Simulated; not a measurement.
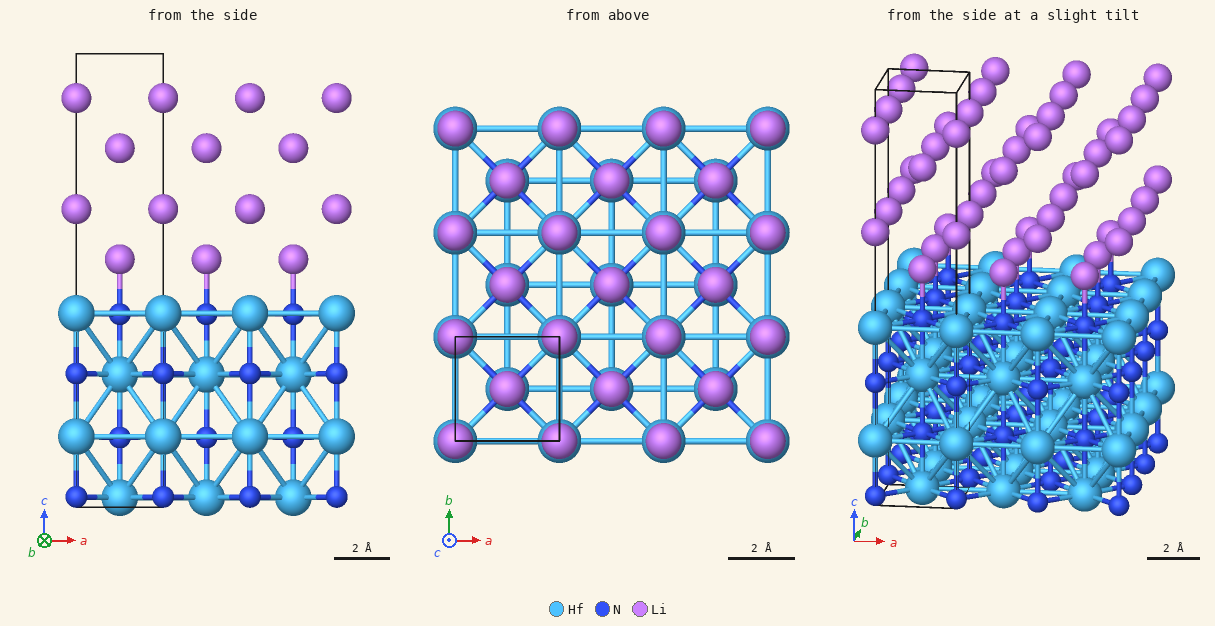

A ball-and-stick picture of a periodic stack of two materials, seen from the side, from above and from the side at a slight tilt; the box is the simulation cell in a reduced setting, and 3×3 cells are drawn in the plane (a layer on the cell's face shows at both ends).

Q: Identify both sides of the interface and their planes.

A: HfN (1 0 0) (Fm-3m, 8 atoms) and Li (1 0 0) (Fm-3m, 4 atoms).

Q: Give the in-plane cell and the period of the stack.

A: The in-plane vectors are 3.20 and 3.20 Å long, those of HfN, to which Li is strained; the stack repeats after 16.7 Å.

The atoms and the stacking vector were relaxed with DFT r2SCAN, scalar-relativistic, plane waves, PAW, the in-plane cell held. The two parents, named as they started, are listed structures, not always the stable forms, and thin layers can change their stacking on relaxation.

Run time: the r2SCAN cell relaxation behind this (12 atoms in its input) took 2.4 min on 4 threads of Arm Neoverse V1, with a peak memory of 1.3 GiB. The host was shared with other jobs. The program was a development build.
